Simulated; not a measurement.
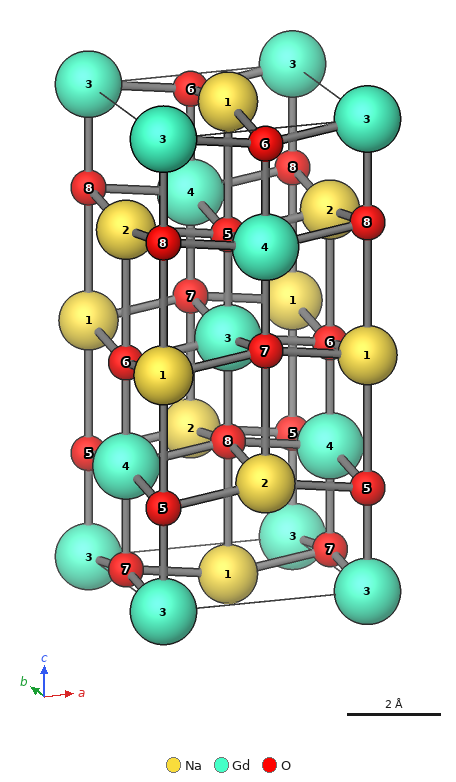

The structure as given in the input (ball-and-stick view of the cell 2 times as large as that of the calculation, set on its symmetry axes, seen slightly off an axis; atoms are numbered from 1 in the order of the input). An atom can appear more than once, as a periodic image.

NaGdO$_{2}$: single-point calculation

- system: NaGdO$_{2}$ (I4₁/amd, 8 atoms in the cell)
- method: DFT PBE+U, scalar-relativistic, plane waves, PAW, Ueff = 5 eV on Gd f, spin-polarised

The structure derives from an entry of the Crystallography Open Database. Figures and captions count atoms from 1; the log counts them from 0 in places.

What the program printed:
```
Na: projections on atomic orbitals take those of the free atom [He] 2s2 2p6 3s1, of charge +0.00 (hamiltonian.pseudopotentials.projection_atoms); the dataset's partial waves leave at most 1.8e-8 of an orbital's norm unspanned inside its sphere
Gd: projections on atomic orbitals take those of the free atom [Kr 4d10] 4f7 5s2 5p6 5d1 6s2, of charge +0.00 (hamiltonian.pseudopotentials.projection_atoms); the dataset's partial waves leave at most 2.5e-4 of an orbital's norm unspanned inside its sphere
O: projections on atomic orbitals take those of the free atom [He] 2s2 2p4, of charge +0.00 (hamiltonian.pseudopotentials.projection_atoms); the dataset's partial waves leave at most 1.9e-8 of an orbital's norm unspanned inside its sphere
Engine: dft, aarch64-unknown-linux-gnu
Pseudopotentials: kind: paw
Pseudopotential: Na, paw, valence charge 9, recommended cutoff 420 eV (normal), Na.paw
Pseudopotential: Gd, paw, valence charge 18, recommended cutoff 420 eV (normal), Gd.paw
Pseudopotential: O, paw, valence charge 6, recommended cutoff 420 eV (normal), O.paw
Functional definition: PBE
  parameter kappa = 0.804
  parameter beta = 0.06672455060314922
  exchange = pbe_x(kappa = kappa, mu = beta*pi^2/3)
  correlation = pbe_c(beta = beta)
Crystal: 8 atoms, lattice volume = 115.391 Å³
Basis set: ecut = 420 eV, 2241 PW (Γ), exchange–correlation on 90×90×90 points (8 copies of the dense FFT grid, shifted against one another)
Bands: 56, of which v1, the nominal top of the filled ones, is band 39 counted from 1 (38 counted from 0)
Symmetry: 16 space group operations
Space group: I41/amd (ITA 141), of the structure as read, at distance tolerance 4.9e-5 Å
Magnetic group: BNS 141.551 (UNI 1211), of the structure as read, at distance tolerance 4.9e-5 Å
k-points: 30 of 216
Non-local potential: Na, projectors of the file, l = 0: 3, l = 1: 2, l = 2: 1
Non-local potential: Gd, projectors of the file, l = 0: 3, l = 1: 2, l = 2: 2, l = 3: 3
Non-local potential: O, projectors of the file, l = 0: 2, l = 1: 2, l = 2: 1
PAW form: soft (Blöchl's): semilocal exchange-correlation on the pseudo side does not see the compensation charge
PAW one-centre angular grid: Na, 110 points (default); XC on 64 Gauss nodes
PAW one-centre angular grid: Gd, 590 points (default); XC on 64 Gauss nodes
PAW one-centre angular grid: O, 110 points (default); XC on 64 Gauss nodes
Initial density: superposition of atomic densities (chi_scale 0.1, normalization cell, long waves kept (reshape's long-wave potential 0.00 eV rms))
Starting moments: Σ|m| = 14 μB on 2 of 8 sites
Initial wavefunctions: pseudopotential atomic-orbital guess
Functional: x = pbe(κ = 0.804, μ = 0.2195149727645171), c = pbe(β = 0.06672455060314922)
SCF iter   1: F=—  HF=-23912.634430 eV  |F-HF|=—  |Δ(HF+E_count)|=         —  Δρ=2.06e-1 (↑2.06e-1 ↓2.02e-1)  dr2=5.98e0  dr2_m=4.21e1  M=14.000 μB ∫|m|=14.516 μB  β_m=1.00  ethr=3.10e-3  ⟨swp⟩=5.9  Hψ=13114  notcnv=0  defer=1
preconditioner: auto → Resta (q_TF=auto, 2.556 Å⁻¹)  ε∞=4.4  [insulator: Δε(μ)=2.109 eV  Ē_g=15.604 eV  σ=0.100 eV  W_gap=1.00  n_scr=32 (ndim 8)  ℏωp=28.9 eV  f_vac=0.000  D(μ)=0.00/eV (n_scr^D=0)  ε∞_Penn≈4.4]
spin=Collinear: Resta preconditioning applied to the charge; magnetization (m = ρ↑ − ρ↓) channel mixes plain (no charge-response kernel on spin).
SCF iter   2: F=—  HF=-23904.818081 eV  |F-HF|=—  |Δ(HF+E_count)|=    7.82e0  Δρ=3.00e-2 (↑2.71e-2 ↓3.00e-2)  dr2=1.38e0  dr2_m=4.41e-1  M=14.000 μB ∫|m|=14.262 μB  β_m=1.00  ethr=3.10e-3  ⟨swp⟩=3.0  Hψ=8267  notcnv=0  defer=370
SCF iter   3: F=—  HF=-23910.842508 eV  |F-HF|=—  |Δ(HF+E_count)|=    6.02e0  Δρ=1.30e-2 (↑1.30e-2 ↓1.04e-2)  dr2=5.82e-1  dr2_m=9.07e-3  M=14.000 μB ∫|m|=14.184 μB  β_m=1.00  ethr=1.77e-3  ⟨swp⟩=2.2  Hψ=5717  notcnv=0  defer=370
SCF iter   4: F=—  HF=-23914.970122 eV  |F-HF|=—  |Δ(HF+E_count)|=    4.13e0  Δρ=4.28e-3 (↑4.28e-3 ↓3.81e-3)  dr2=5.62e-2  dr2_m=1.33e-3  M=14.000 μB ∫|m|=14.195 μB  β_m=1.00  ethr=7.46e-4  ⟨swp⟩=3.4  Hψ=7358  notcnv=0  defer=344
SCF iter   5: F=—  HF=-23916.776845 eV  |F-HF|=—  |Δ(HF+E_count)|=    1.81e0  Δρ=2.86e-3 (↑2.86e-3 ↓2.41e-3)  dr2=1.79e-2  dr2_m=1.04e-3  M=14.000 μB ∫|m|=14.197 μB  β_m=0.30  ethr=7.20e-5  ⟨swp⟩=2.5  Hψ=5984  notcnv=0  defer=324
Mixer restart at iter 5: flushing history
spin-set hold released at iteration 5 (site moments contracting): the magnetisation degrees of freedom join the quasi-Newton model from the next iteration; the mixer history was flushed
SCF iter   6: F=—  HF=-23917.617097 eV  |F-HF|=—  |Δ(HF+E_count)|=   8.40e-1  Δρ=2.33e-3 (↑2.33e-3 ↓1.98e-3)  dr2=1.03e-2  dr2_m=1.76e-3  M=14.000 μB ∫|m|=14.195 μB  β_m=0.65  ethr=2.29e-5  ⟨swp⟩=2.4  Hψ=5839  notcnv=0  defer=301
SCF iter   7: F=—  HF=-23918.445513 eV  |F-HF|=—  |Δ(HF+E_count)|=   8.28e-1  Δρ=1.48e-3 (↑1.48e-3 ↓6.52e-4)  dr2=1.57e-3  dr2_m=1.02e-3  M=14.000 μB ∫|m|=14.195 μB  β_m=0.69  ethr=1.33e-5  ⟨swp⟩=2.8  Hψ=6590  notcnv=0  defer=297
SCF iter   8: F=—  HF=-23918.446181 eV  |F-HF|=—  |Δ(HF+E_count)|=   6.68e-4  Δρ=4.31e-4 (↑3.22e-4 ↓4.31e-4)  dr2=4.19e-4  dr2_m=6.89e-5  M=14.000 μB ∫|m|=14.196 μB  β_m=0.72  ethr=2.02e-6  ⟨swp⟩=2.1  Hψ=6014  notcnv=0  defer=278
SCF iter   9: F=—  HF=-23918.446473 eV  |F-HF|=—  |Δ(HF+E_count)|=   2.92e-4  Δρ=2.60e-4 (↑2.60e-4 ↓1.75e-4)  dr2=2.11e-4  dr2_m=1.78e-5  M=14.000 μB ∫|m|=14.196 μB  β_m=0.75  ethr=5.37e-7  ⟨swp⟩=2.0  Hψ=5280  notcnv=0  defer=278
SCF iter  10: F=—  HF=-23918.446573 eV  |F-HF|=—  |Δ(HF+E_count)|=   1.00e-4  Δρ=1.58e-4 (↑1.58e-4 ↓1.07e-4)  dr2=5.15e-5  dr2_m=4.91e-6  M=14.000 μB ∫|m|=14.197 μB  β_m=0.71  ethr=2.70e-7  ⟨swp⟩=2.0  Hψ=4480  notcnv=0  defer=276
SCF iter  11: F=—  HF=-23918.446564 eV  |F-HF|=—  |Δ(HF+E_count)|=   8.99e-6  Δρ=3.98e-5 (↑3.87e-5 ↓3.98e-5)  dr2=1.27e-5  dr2_m=2.90e-8  M=14.000 μB ∫|m|=14.197 μB  β_m=0.81  ethr=6.60e-8  ⟨swp⟩=2.0  Hψ=4931  notcnv=0  defer=276
SCF iter  12: F=—  HF=-23918.446573 eV  |F-HF|=—  |Δ(HF+E_count)|=   8.56e-6  Δρ=7.91e-6 (↑7.79e-6 ↓7.91e-6)  dr2=4.24e-7  dr2_m=3.19e-10  M=14.000 μB ∫|m|=14.197 μB  β_m=0.80  ethr=1.63e-8  ⟨swp⟩=2.1  Hψ=4462  notcnv=0  defer=276
SCF iter  13: F=-23918.446573 eV  HF=-23918.446573 eV  |F-HF|=2.88e-9  |Δ(HF+E_count)|=   1.54e-7  Δρ=2.24e-6 (↑1.77e-6 ↓2.24e-6)  dr2=2.74e-8  dr2_m=6.92e-10  M=14.000 μB ∫|m|=14.197 μB  ethr=1.28e-10  ⟨swp⟩=11.6  Hψ=15231  notcnv=0
SCF 1 converged in 13 iterations: F = -23918.446573 eV  dr2 = 2.74e-8
  greatest PAW one-centre occupation: 0.999 electrons in one spin orbital (limit 2), on the Na atom at site 1 (counted from 0), in its partial waves of l = 0
```

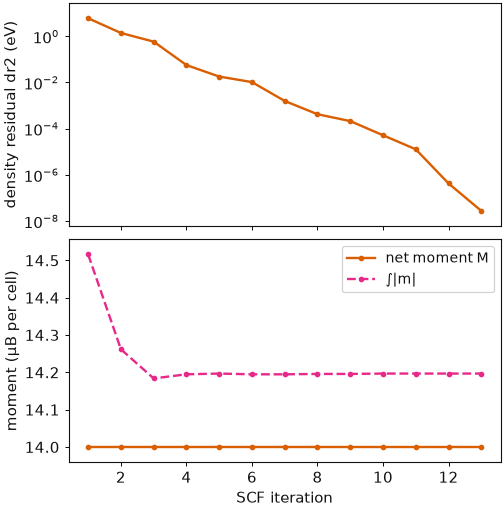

Convergence of the self-consistent field: density residual dr2 and magnetic moment against the SCF iteration. The residual falls at every step. The net moment stays at 14.0 μB per cell.

```
SCF converged after 13 iterations
Magnetization: 14.0000 μB (46.0000 up, 32.0000 down)
Absolute magnetization: 14.1971 μB (∫|ρ↑−ρ↓|, with the PAW one-centre terms)
Spin contamination: 0.0158 ħ² per cell (⟨S²⟩ above its minimum at these occupations)
Per-site moments (μB) at R_I (Å): [(0.0005119358659983053, 0.9738598539981362), (0.0005119358659983189, 0.9738598539981362), (6.8493871554018755, 0.9534262606109997), (6.849387155401877, 0.9534262606109999), (-0.02239509088105664, 0.953426260611), (-0.02239509088105581, 0.9534262606110002), (-0.022395090881056734, 0.9534262606109999), (-0.02239509088105652, 0.9534262606109997)]
Free energy (F): -23918.446573 eV
Harris-Foulkes:  -23918.446573 eV  (|F-HF|=2.88e-9)
Internal energy: -23918.446573 eV  (E = F + TS)
E sigma→0 (E₀):  -23918.446573 eV
Fermi energy:    10.198969 eV
--- Per-component energies (eV) ---
  E_band       = -411.344069
  E_kinetic    = 1756.952521
  E_local      = -7569.791720  (includes V_loc(G=0)·N_el)
  E_nonlocal   = 994.237833
  E_hartree    = 2929.967339
  E_xc         = -847.993532
  E_vxc        = -993.372570  (∫ρ·V_xc dr)
  E_hubbard    = 0.306215  (on-site DFT+U / exact-exchange correction)
  E_vhub       = -34.655733  (the Hubbard potential's part of the band-sum identity)
  E_paw        = -14053.458967  (= ΣΔE_a)
  E_vpaw       = -424.661257  (= ΣTr[D̂ρ^β])
  E_aug_tail   = 0.009735  (compensation charges beyond the density's cutoff)
  E_ewald      = -7128.675997
  E_smearing   = -0.000000  (= −TS)
  E_closure    = -0.000000  (closes the sum)
  Σ components = -23918.446573   (vs F -23918.446573, Δ=0.00e0)
--- Forces (eV/Å), atoms counted from 1 ---
  atom   1  Na    -0.00000000    -0.00000000     0.00000000
  atom   2  Na    -0.00000000    -0.00000000     0.00000000
  atom   3  Gd    -0.00000000     0.00000000     0.00000000
  atom   4  Gd    -0.00000000     0.00000000     0.00000000
  atom   5  O     -0.00000000    -0.00000000     0.20940188
  atom   6  O     -0.00000000     0.00000000     0.20940188
  atom   7  O     -0.00000000     0.00000000    -0.20940188
  atom   8  O      0.00000000    -0.00000000    -0.20940188
  max |Σ_I F_I| component: 1.67e-16 eV/Å
--- Stress (GPa, compression-positive) ---
        1.056965      -0.000000       0.000000
       -0.000000       1.056965      -0.000000
        0.000000       0.000000       3.005306
  P = ⅓ Tr σ = 1.7064 GPa (17.064 kbar)
--- Band table (eV; the first three rows and the last of 60) ---
  k-point 0 ↑: bands = ["-41.1747", "-41.1716", "-34.0668", "-33.9993", "-13.1848", "-13.1424", "-13.0988", "-13.0988", "-13.0932", "-13.0932", "-12.1454", "-11.6225", "-11.6225", "-11.4648", "-11.4648", "-11.4260", "-7.4786", "-7.2978", "-6.8921", "-6.6218", "3.7270", "3.7270", "3.7751", "3.7751", "3.8021", "3.8179", "3.8513", "3.8831", "3.8831", "3.8887", "3.9203", "3.9203", "3.9285", "3.9373", "6.3536", "6.8315", "6.8315", "6.9530", "7.0838", "7.0951", "7.0951", "7.9135", "7.9135", "8.2981", "8.4214", "8.4214", "11.9730", "12.2263", "14.0747", "14.0747", "14.2338", "14.5988", "14.5988", "15.7982", "16.6440", "16.7057"]
  k-point 1 ↑: bands = ["-41.1745", "-41.1718", "-34.0617", "-34.0032", "-13.1792", "-13.1516", "-13.1110", "-13.1045", "-13.0992", "-13.0918", "-12.1712", "-11.8093", "-11.7042", "-11.5828", "-11.4503", "-11.3307", "-7.2371", "-7.0950", "-6.7136", "-6.4793", "3.7245", "3.7527", "3.7807", "3.7821", "3.8134", "3.8399", "3.8516", "3.8797", "3.9132", "3.9135", "3.9146", "3.9226", "3.9243", "3.9321", "6.1355", "6.2111", "6.6198", "6.8552", "6.8866", "7.1985", "7.2690", "7.4544", "7.7943", "7.8052", "7.9550", "8.3293", "12.7549", "12.9041", "13.9135", "14.1257", "14.4534", "14.4970", "14.7608", "16.3889", "16.8452", "17.2650"]
  k-point 2 ↑: bands = ["-41.1738", "-41.1724", "-34.0480", "-34.0143", "-13.1767", "-13.1763", "-13.1403", "-13.1236", "-13.1179", "-13.1154", "-12.2033", "-12.0401", "-11.8135", "-11.7583", "-11.4025", "-11.2938", "-6.7759", "-6.7070", "-6.3444", "-6.2081", "3.7393", "3.7994", "3.8045", "3.8229", "3.8422", "3.8637", "3.8866", "3.8920", "3.8998", "3.9104", "3.9181", "3.9290", "3.9317", "3.9639", "5.5799", "5.6687", "6.1556", "6.4176", "6.5013", "6.6660", "6.8711", "6.9806", "7.1139", "7.7570", "7.8834", "8.1421", "14.0814", "14.0988", "14.1651", "14.3037", "14.5982", "14.9985", "15.4505", "16.0375", "17.7025", "17.7107"]
  k-point 29 ↓: bands = ["-41.1727", "-41.1727", "-30.9734", "-30.9734", "-13.1586", "-13.1586", "-13.1031", "-13.1031", "-13.0802", "-13.0802", "-9.9842", "-9.9842", "-9.5515", "-9.5515", "-9.2244", "-9.2244", "-7.2766", "-7.2766", "-6.4795", "-6.4795", "6.4023", "6.4023", "6.9924", "6.9924", "7.2636", "7.2636", "7.4928", "7.4928", "7.7053", "7.7053", "8.1233", "8.1233", "13.2411", "13.2411", "13.5947", "13.5947", "13.9017", "13.9017", "14.1074", "14.1074", "14.1413", "14.1413", "14.2699", "14.2699", "14.3483", "14.3483", "14.4146", "14.4146", "14.4219", "14.4219", "14.5034", "14.5034", "17.1021", "17.1021", "17.1290", "17.1290"]
Occupation matrices written to [file]
--- Löwdin populations: 8 sites ---
  site symbol       q [e]    m [muB]
     0     Na      8.2350    -0.0002
     1     Na      8.2350    -0.0002
     2     Gd     17.0829     7.0263
     3     Gd     17.0829     7.0263
     4      O      6.7888    -0.0154
     5      O      6.7888    -0.0154
     6      O      6.7888    -0.0154
     7      O      6.7888    -0.0154
  spilling = 0.002684 (of n_electrons = 78.000000)
--- Occupation matrices: 2 shells (run DFT+U table (all-electron-ortho-atomic); ε = 4.86e-4) ---
  Gd2 f_4F: site group D2d (-42m)
  Gd2 f_4F up     Tr n = 6.9959  λ = 0.999 0.999 0.999 1.000 1.000 1.000 1.000  [7× z3 0.14 E(0.57)]
  Gd2 f_4F dn     Tr n = 0.0578  λ = 0.001 0.005 0.005 0.005 0.013 0.013 0.016  [xyz 1.00 A2(1.00) | 3× z(x2-y2) 0.33 E(0.67) | 2× x(x2-3y2) 0.29 E(1.00) | z3 1.00 B2(1.00)]
  Gd3 f_4F: site group D2d (-42m)
  Gd3 f_4F up     Tr n = 6.9959  λ = 0.999 0.999 0.999 1.000 1.000 1.000 1.000  [7× z3 0.14 E(0.57)]
  Gd3 f_4F dn     Tr n = 0.0578  λ = 0.001 0.005 0.005 0.005 0.013 0.013 0.016  [xyz 1.00 A2(1.00) | 3× z(x2-y2) 0.33 E(0.67) | 2× x(x2-3y2) 0.29 E(1.00) | z3 1.00 B2(1.00)]
  Tr n, λ and their labels are of the run-group-symmetrised matrices; stabiliser: 16 of 32 elements of G0×{1,Θ} (closed), max defect 2.8e-15 at τ = 1.0e-4
```

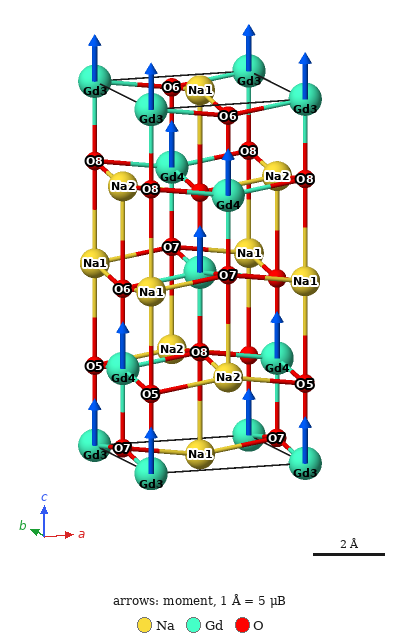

Magnetic moments of the sites as blue arrows (ball-and-stick view of the cell 2 times as large as that of the calculation, set on its symmetry axes, seen slightly off an axis; atoms are numbered from 1 in the order of the input); small moments hardly show. The run is collinear, so the axis drawn is arbitrary. Site moments: Gd3, Gd4 (6.85 μB). They are counted near the atoms and needn't add up to the moment of the cell.

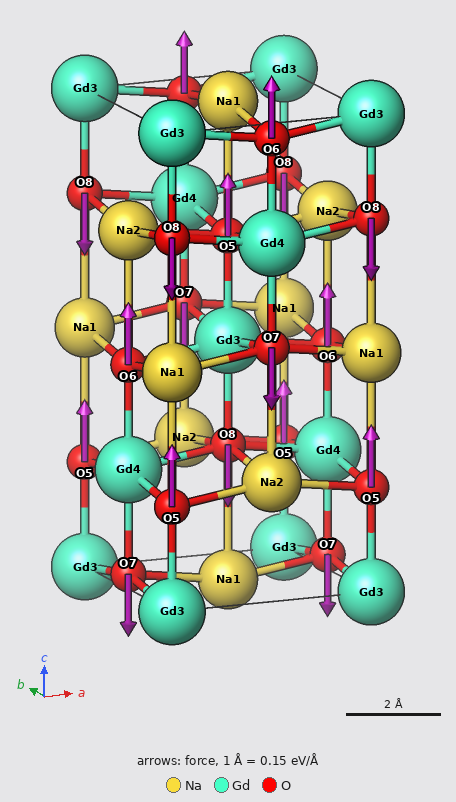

Forces on the atoms as pink arrows (ball-and-stick view of the cell 2 times as large as that of the calculation, set on its symmetry axes, seen at an oblique angle; atoms are numbered from 1 in the order of the input). The largest act on all 4 O atoms (0.21 eV/Å). The geometry is not a stationary point of this energy.

This output came from the following input.

Input:
```yaml
crystal:
  lattice:
    - [-2.33809208, 2.33809208, 5.27702372]
    - [2.33809208, -2.33809208, 5.27702372]
    - [2.33809208, 2.33809208, -5.27702372]
  atoms:
    - { symbol: Na, position: [0.5, 0.5, 0.0] }
    - { symbol: Na, position: [0.25, 0.75, 0.5] }
    - { symbol: Gd, position: [0.0, 0.0, 0.0], spin: 7.0 }
    - { symbol: Gd, position: [0.75, 0.25, 0.5], spin: 7.0 }
    - { symbol: O, position: [0.219, 0.219, 0.0] }
    - { symbol: O, position: [0.969, 0.469, 0.5] }
    - { symbol: O, position: [0.531, 0.031, 0.5] }
    - { symbol: O, position: [0.781, 0.781, 0.0] }
basis:
  ecutwfc: 420
kpoints:
  mp_grid: { grid: [6, 6, 6] }
hamiltonian:
  xc: pbe
  hubbard: { sites: [{ species: Gd, l: f, u_eff: 5.0 }] }
scf:
  occupations: { method: gaussian, width: 0.1 }
  lower_state_search: "off"
output:
  forces: true
  stress: true
  eigenvalues: true
  populations: true
  hubbard: { sites: [{ species: Gd, l: f }] }
magnetization:
  spin_polarized: true
```

Run as:
```bash
dft run input.yaml --threads 8 --pin off --max-ram 14336MiB --backend cpu --events-out ev --progress --plain --runs-dir out
```

Results in brief:

- outcome: converged
- space group (tolerance 0.01 Å): I4₁/amd (141)
- electrons treated: 78
- free energy: −23918.4466 eV
- Fermi energy: 10.199 eV
- gap on the k-point mesh: 3.55 eV
- net moment of the cell: 14.00 μB
- integrated absolute moment: 14.20 μB
- pressure: 1.71 GPa
- largest force (length of the vector): 0.209 eV/Å
- hardware: 8 threads of Arm Neoverse V1, 24 GiB of memory available, shared host
- wall time: 6 s (CPU time 44 s)
- peak memory: 0.91 GiB

Notes:

The electronic state found may not be the lowest one. DFT+U on an f shell has many self-consistent states, and spin–orbit coupling is left out here.
